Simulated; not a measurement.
**V (Im-3m, 1 atom in the cell): relaxing the cell for a phonon run**

Wanted: the relaxed cell of V (Im-3m, 1 atom in the cell).

Calculated with an electronic-structure code; DFT PBE, scalar-relativistic, plane waves, PAW.

## 1. Set-up

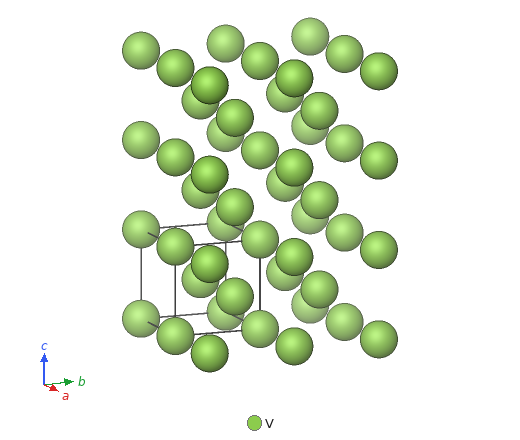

The starting structure, seen slightly off an axis (vanadium green). 2×2×3 cells are drawn. This picture shows the conventional cell, with its axes. Some periodic images of atoms are drawn too.

## 2. Probe on a coarse mesh

A quick single point on a coarse mesh tells whether the cell has a gap and how far it is from rest, which sets the k mesh and smearing that follow.

Input file input.yaml:

```yaml
crystal:
  lattice:
    - [-1.51435, 1.51435, 1.51435]
    - [1.51435, -1.51435, 1.51435]
    - [1.51435, 1.51435, -1.51435]
  atoms:
    - { symbol: V, position: [0.0, 0.0, 0.0] }
kpoints:
  mp_grid: { grid: [8, 8, 8] }
hamiltonian:
  xc: pbe
scf:
  occupations: { method: gaussian, width: 0.1 }
output:
  forces: true
  stress: true
  eigenvalues: true
```

On the command line:

```bash
$ dft run input.yaml --threads 4 --pin off --max-ram 7168MiB --backend cpu --events-out ev --progress --plain --runs-dir out
```

Numbers of over 12 decimals in the logs are rounded to 6 here.

Log:

```text
Engine: dft, aarch64-unknown-linux-gnu
Pseudopotentials: kind: paw
Pseudopotential: V, paw, valence charge 13, recommended cutoff 420 eV (normal), V.paw
Functional definition: PBE
  parameter kappa = 0.804
  parameter beta = 0.066725
  exchange = pbe_x(kappa = kappa, mu = beta*pi^2/3)
  correlation = pbe_c(beta = beta)
Crystal: 1 atoms, lattice volume = 13.891 Å³
[...]
--- Band table (eV; the first three rows and the last of 29) ---
  k-point 0: bands = [... 3 lower, -21.0838, 9.4234, 16.3857, 16.3857, 16.3857, 18.3271, 18.3271, 36.2355]
  k-point 1: bands = [... 3 lower, -21.0846, 10.0219, 16.1417, 16.3054, 16.8111, 18.0944, 18.3474, 34.9870]
  k-point 2: bands = [... 3 lower, -21.0866, 11.5285, 15.5947, 15.9587, 17.9440, 18.0127, 18.4361, 31.6714]
  k-point 28: bands = [... 3 lower, -21.6469, 13.1066, 13.1066, 19.5734, 19.5734, 19.5734, 25.8744, 25.8744]
[key lines of the parts left out:]
SCF converged after 6 iterations
Free energy (F): -2912.417620 eV
Fermi energy:    15.977516 eV
P = ⅓ Tr σ = -6.4813 GPa (-64.813 kbar)
```

Wall time 0.2 s (4 threads of Arm Neoverse V2, shared host); peak memory 0.25 GiB; 0.44 s of CPU time.

This run has no spin polarisation, although V can carry a moment.

This step gave:

| Item | Value |
| --- | --- |
| pressure | -6.481 GPa |
| volume per atom | 13.89 Å³ |
| gap on the k-mesh | 0 eV |

The coarse mesh shows no gap and a pressure of -6.5 GPa.

## 3. Relaxation

The cell and atoms are relaxed, since residual forces and stress would shift the frequencies.

input.yaml, the sections that differ from step 2:

```yaml
kpoints:
  mp_grid: { grid: [20, 20, 20] }
relax:
  adjacent_minimum: "off"
  f_tol: 0.005
  max_steps: 80
  cell: { stress_tol: 0.05 }
# crystal, hamiltonian, scf, output: as in step 2
```

Log:

```text
[...]
Crystal: 1 atoms, lattice volume = 13.891 Å³
Basis set: ecut = 420 eV, 249 PW (Γ), exchange–correlation on 36×36×36 points (8 copies of the dense FFT grid, shifted against one another)
Bands: 11, of which v1, the nominal top of the filled ones, is band 7 counted from 1 (6 counted from 0)
Symmetry: 48 space group operations
[...]
k-points: 256 of 8000
[...]
SCF iter   1: F=—  HF=-2912.408274 eV  |F-HF|=—  |Δ(HF+E_count)|=         —  Δρ=4.24e-3  dr2=7.43e-4  ethr=1.77e-3  ⟨swp⟩=4.0  Hψ=14148  notcnv=0
[...]
SCF iter   6: F=-2912.408285 eV  HF=-2912.408285 eV  |F-HF|=6.64e-11  |Δ(HF+E_count)|=   9.82e-9  Δρ=1.82e-6  dr2=1.64e-10  ethr=2.92e-10  ⟨swp⟩=2.2  Hψ=9089  notcnv=0
SCF 1 converged in 6 iterations: F = -2912.408285 eV  dr2 = 1.64e-10
[...]
relax step   1: F+E_penalty+E_count = -2912.40828511 eV  Δ(F+E_penalty+E_count) = +0.000e0 eV  max|allowed force component| = 0.000e0 eV/Å  Δτ_max = 0.0000 Å  P = -5.434 GPa  Ω = 13.891 Å³  (6 SCF iters, dr2 threshold 1.00e-7 eV, accepted)
Crystal: 1 atoms, lattice volume = 13.389 Å³
[...]
iter 1 solved again at ethr=6.83e-6 eV; its pass at ethr=3.10e-3 eV (dr2=8.88e-4 eV) is discarded
[...]
SCF iter   5: F=-2912.415853 eV  HF=-2912.415853 eV  |F-HF|=6.78e-11  |Δ(HF+E_count)|=   2.29e-7  Δρ=1.77e-6  dr2=3.55e-10  ethr=7.69e-10  ⟨swp⟩=2.6  Hψ=9027  notcnv=0
SCF 2 converged in 5 iterations: F = -2912.415853 eV  dr2 = 3.55e-10
relax step   2: F+E_penalty+E_count = -2912.41585325 eV  Δ(F+E_penalty+E_count) = -7.568e-3 eV  max|allowed force component| = 0.000e0 eV/Å  Δτ_max = 0.0000 Å  P = +0.966 GPa  Ω = 13.389 Å³  energy of the carried Pulay correction = +2.671e-4 eV  (5 SCF iters, dr2 threshold 1.00e-7 eV, accepted)
Crystal: 1 atoms, lattice volume = 13.463 Å³
[...]
SCF iter   4: F=-2912.416024 eV  HF=-2912.416024 eV  |F-HF|=1.41e-8  |Δ(HF+E_count)|=   6.44e-7  Δρ=1.46e-5  dr2=2.33e-8  ethr=7.69e-10  ⟨swp⟩=5.0  Hψ=12158  notcnv=0
SCF 3 converged in 4 iterations: F = -2912.416024 eV  dr2 = 2.33e-8
relax step   3: F+E_penalty+E_count = -2912.41602399 eV  Δ(F+E_penalty+E_count) = -1.707e-4 eV  max|allowed force component| = 0.000e0 eV/Å  Δτ_max = 0.0000 Å  P = -0.043 GPa  Ω = 13.463 Å³  energy of the carried Pulay correction = +2.275e-4 eV  (4 SCF iters, dr2 threshold 1.00e-7 eV, accepted)
[...]
SCF iter   5: F=-2912.415794 eV  HF=-2912.415794 eV  |F-HF|=4.55e-13  |Δ(HF+E_count)|=  1.74e-10  Δρ=1.37e-7  dr2=1.37e-12  ethr=1.00e-12  ⟨swp⟩=3.0  Hψ=10464  notcnv=0
SCF 4 converged in 5 iterations: F = -2912.415794 eV  dr2 = 1.37e-12
relax step   4: F+E_penalty+E_count = -2912.41579362 eV  Δ(F+E_penalty+E_count) = +2.304e-4 eV  max|allowed force component| = 0.000e0 eV/Å  Δτ_max = 0.0000 Å  P = -0.038 GPa  Ω = 13.463 Å³  stress off target by 3.77e-2 GPa  SCF on the basis re-selected at this cell (its energy is not comparable with the rows above)  (5 SCF iters)
basis re-selected at this cell: Δ(F+E_penalty+E_count) = +2.304e-4 eV, ΔP = +0.006 GPa vs the last step (what re-selecting the basis moved, of the pressure what is left beyond the Pulay correction that the steps carried, after the strain that the cell walked since its last selection, with what the two solves' SCF thresholds leave and, on support functions, any second-order correction that the steps lacked; it is no measure of the basis error at this ecutwfc). This SCF's stress stands 3.77e-2 GPa from its target on what of the cell is left free (relax.cell.stress_tol is 5.00e-2 GPa) and its largest allowed force component is 0.00e0 eV/Å (relax.f_tol is 5.00e-3 eV/Å): [rest of the remark cut]
SCF converged after 5 iterations
Free energy (F): -2912.415794 eV
[...]
Internal energy: -2912.407043 eV  (E = F + TS)
E sigma→0 (E₀):  -2912.411419 eV
Entropy (-TS):   -0.008750 eV (-8.750 meV/atom)
Fermi energy:    16.538196 eV
[...]
--- Stress (GPa, compression-positive) ---
       -0.037669       0.000000      -0.000000
       -0.000000      -0.037669      -0.000000
       -0.000000       0.000000      -0.037669
  P = ⅓ Tr σ = -0.0377 GPa (-0.377 kbar)
--- Band table (eV; the first three rows and the last of 256) ---
  k-point 0: bands = [... 3 lower, -20.4523, 9.9463, 16.9524, 16.9524, 16.9524, 18.9681, 18.9681, 37.0827]
  k-point 1: bands = [... 3 lower, -20.4525, 10.0476, 16.9090, 16.9438, 17.0249, 18.9170, 18.9709, 36.8890]
  k-point 2: bands = [... 3 lower, -20.4530, 10.3448, 16.7850, 16.9068, 17.2387, 18.7923, 18.9807, 36.3166]
  k-point 255: bands = [... 3 lower, -21.0696, 13.5404, 13.5404, 20.2726, 20.2726, 20.2726, 26.7548, 26.7548]
--- Relaxed structure (3 steps of the walk, 3 accepted, 1 SCFs on fresh bases) ---
  F+E_penalty+E_count = -2912.41579362 eV   max|allowed force component| = 0.000e0 eV/Å   (the final SCF, on the basis selected at the relaxed cell)
  cell:  # Å, volume = 13.4625 Å³
    - [-1.498611, 1.498611, 1.498611]
    - [1.498611, -1.498611, 1.498611]
    - [1.498611, 1.498611, -1.498611]
  atoms:
    - { symbol: V, position: [0.0, 0.0, 0.0] }
```

Run time: 2.4 s. Hardware: 4 threads; peak memory 0.33 GiB.

Relaxation path:

```tsv
step	energy less that of the first step (eV)	largest force component (eV/Å)	pressure (GPa)	volume (Å³)
1	0.0000	0.0000	-5.43	13.89
2	-0.0076	0.0000	0.97	13.39
3	-0.0077	0.0000	-0.04	13.46
4*	-0.0075	0.0000	-0.04	13.46
```

Relaxation steps marked * repeat the geometry before them on a plane-wave basis chosen anew for their cell, so energy and pressure can jump there.

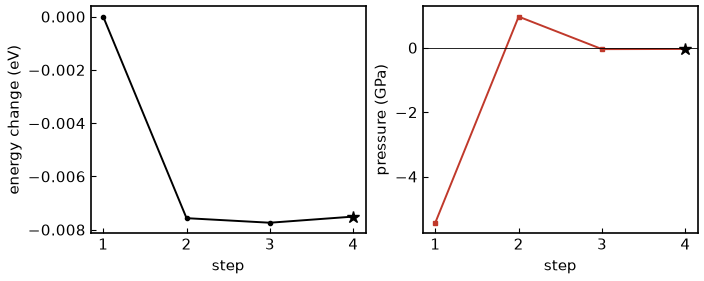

Energy and pressure along the relaxation. Stars mark steps on a basis chosen anew.

```tsv
conventional cell, symmetrised	before	after	change
a (Å)	3.029	2.997	-1.0 %
b (Å)	3.029	2.997	-1.0 %
c (Å)	3.029	2.997	-1.0 %
volume (Å³/atom)	13.89	13.46	-3.1 %
```

The relaxed structure:

```
V
1.0
    -1.49861    1.49861    1.49861
     1.49861   -1.49861    1.49861
     1.49861    1.49861   -1.49861
V
1
Direct
  0.00000 0.00000 0.00000
```

This step gave:

| Property | Result |
| --- | --- |
| pressure | -0.03767 GPa |
| volume per atom | 13.46 Å³ |

In this step the volume went from 13.89 to 13.46 Å³/atom.

## 4. Relaxing to small forces for the phonons

Phonons need a cell at rest on their own settings, so the relaxation is repeated with tight tolerances on forces and stress, using the mesh and the filling of the phonon run that follows.

input.yaml, the sections that differ from step 3:

```yaml
crystal:
  lattice:
    - [-1.4986106532, 1.4986106532, 1.4986106532]
    - [1.4986106532, -1.4986106532, 1.4986106532]
    - [1.4986106532, 1.4986106532, -1.4986106532]
  atoms:
    - { symbol: V, position: [0.0, 0.0, 0.0] }
scf:
  occupations: { method: methfessel_paxton, width: 0.2 }
relax:
  adjacent_minimum: "off"
  f_tol: 0.001
  max_steps: 60
  cell: { stress_tol: 0.01 }
# kpoints, hamiltonian, output: as in step 3
```

Log:

```text
[...]
Crystal: 1 atoms, lattice volume = 13.463 Å³
Basis set: ecut = 420 eV, 249 PW (Γ), exchange–correlation on 36×36×36 points (8 copies of the dense FFT grid, shifted against one another)
Bands: 11, of which v1, the nominal top of the filled ones, is band 7 counted from 1 (6 counted from 0)
[... 1 set-up line as in the run before ...]
[...]
k-points: 256 of 8000
[...]
k-point 255: bands = [... 3 lower, -21.0592, 13.5483, 13.5483, 20.2853, 20.2853, 20.2853, 26.7711, 26.7711]
--- Relaxed structure (2 steps of the walk, 2 accepted, 1 SCFs on fresh bases) ---
[...]
cell:  # Å, volume = 13.4548 Å³
    - [-1.498326, 1.498326, 1.498326]
    - [1.498326, -1.498326, 1.498326]
    - [1.498326, 1.498326, -1.498326]
  atoms:
    - { symbol: V, position: [0.0, 0.0, 0.0] }
[key lines of the parts left out:]
SCF converged after 5 iterations
Free energy (F): -2912.411236 eV
Fermi energy:    16.547711 eV
P = ⅓ Tr σ = 0.0074 GPa (0.074 kbar)
```

Elapsed: 1.7 s, on 4 threads; peak memory 0.33 GiB; 5.8 s of CPU time.

Little changed from the start: no atom moved by 0.005 Å and no cell edge by 0.1 %.

This step gave:

```yaml
pressure: 0.007413 GPa
volume_per_atom: 13.45 Å³
```

The forces vanish by symmetry and the pressure is 0.007 GPa, within the tolerances set. The cell now holds 13.45 Å³/atom.

## 5. What came out

```
space group after relaxation (within 0.01 Å) : Im-3m
lattice constant a                           : 2.997 Å
lattice constant b                           : 2.997 Å
lattice constant c                           : 2.997 Å
volume per atom                              : 13.5 Å³
```

The forces vanish by symmetry and the pressure is 0.007 GPa, within the tolerances set. The cell now holds 13.45 Å³/atom. The relaxation keeps the symmetry of its start, so it says nothing on stability against lower symmetry. The runs are without spin polarisation, although the cell has an odd electron count.

[Logs are printed without paths, hosts, clocks, repeated set-up lines and the standing remarks that a program may print on its own settings, such as how far it seeks lower states.]

[Hosts, paths, dates, database ids (printed as entryN), source tags and the programs' standing remarks are cut or masked in the printed files.]
